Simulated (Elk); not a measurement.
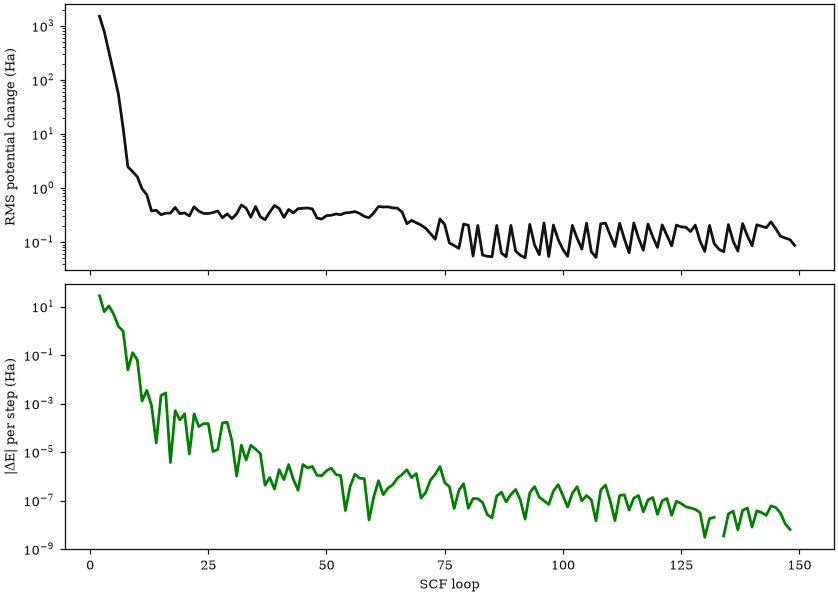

The plot shows the SCF loops of a calculation: RMS potential change, step-to-step change of the total energy. Energy differences below 3 × 10⁻⁹ Ha aren't drawn. The target for the potential change is 10⁻⁶ Ha, and the program also tests an averaged energy change.

Program: Elk.

```
tasks
  0
  21
  10

xctype
  100 208 12

rgkmax
  8.0

gmaxvr
  16.0

lmaxapw
  10

lmaxo
  7

lmaxi
  3

nrmtscf
  2.0

nempty
  8

epspot
  1e-06

epsengy
  0.001

maxscl
  150

hmaxvr
  6.0

lradstp
  4

swidth
  0.001

tforce
  .false.

sppath
  './'

avec
  5.40461671643 0.00000000000 0.00000000000
  0.00000000000 5.40461671643 0.00000000000
  0.00000000000 0.00000000000 5.40461671643

atoms
  2
  'Na.in'
  1
  0.000000000000 0.000000000000 0.000000000000   0.000 0.000 0.000
  'Cl.in'
  1
  0.500000000000 0.500000000000 0.500000000000   0.000 0.000 0.000

ngridk
  8 8 8

wplot
  120 100 1
  -0.55 0.3

plot1d
  8 30
  0.0000000000 0.0000000000 0.0000000000
  0.0000000000 0.5000000000 0.0000000000
  0.5000000000 0.5000000000 0.0000000000
  0.0000000000 0.0000000000 0.0000000000
  0.5000000000 0.5000000000 0.5000000000
  0.0000000000 0.5000000000 0.0000000000
  0.5000000000 0.5000000000 0.5000000000
  0.5000000000 0.5000000000 0.0000000000
```

Q: Was self-consistency reached?

A: It did not converge: it stopped after 150 loops. The potential change stalls around 0.2 from about step 13 on.

Q: What is the potential change at the start and at the end?

A: It starts near 2 × 10³ and ends near 0.09 Ha.

Run time: the Elk run behind this (2 atoms in its input) lasted 2.4 min of wall time on one thread (processor not recorded).
